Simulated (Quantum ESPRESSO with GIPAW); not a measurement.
# Why Na(1) and Na(2) differ in the NMR of KNaSO₄

KNaSO₄, trigonal, space group P3̄m1 (No. 164). Shieldings were computed by the GIPAW method with PBEsol in Quantum ESPRESSO, after the atoms had been relaxed in the given cell. The method adds up four parts: the currents of the core electrons, of the valence electrons as smooth waves, and two corrections for what these waves miss close to the nucleus, one diamagnetic and one paramagnetic.

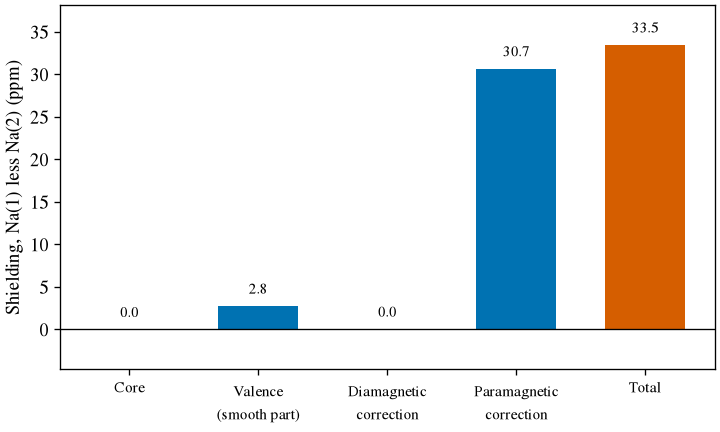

```
 site              neighbours   core  valence  diamagnetic corr. paramagnetic corr. shielding (ppm)
Na(2)         six O at 2.39 Å  376.7    126.6              108.2               −55.6            555.8
Na(1)  12 O at 2.85 to 3.28 Å  376.7    129.3              108.3               −25.0            589.3
```

Na(1) is shielded by 33.5 ppm more than Na(2). Most of this, 30.7 ppm, comes from the paramagnetic correction. The core part is that of the free atom and so the same on both. Paramagnetic currents need empty states that the field can mix in, so they answer to bonding far more than diamagnetic ones do. The run says nothing on whether this crystal structure is the stable one.

Measured cost of this study's runs, whether or not they are used above (PBEsol, KNaSO4, 14 atoms, k-mesh 3×3×2, cutoff 75 Ry), all on 4 MPI ranks of Arm Neoverse V1, shared host:

| program | run | wall time |
| --- | --- | --- |
| Quantum ESPRESSO's pw.x | SCF | 3.4 min |
| Quantum ESPRESSO's gipaw.x | NMR shieldings | 23 min |

Each time is that of one step. Some steps read the files of earlier runs, which need not all be listed here.

[This study's Quantum ESPRESSO runs used a patched development version (8.0dev).]
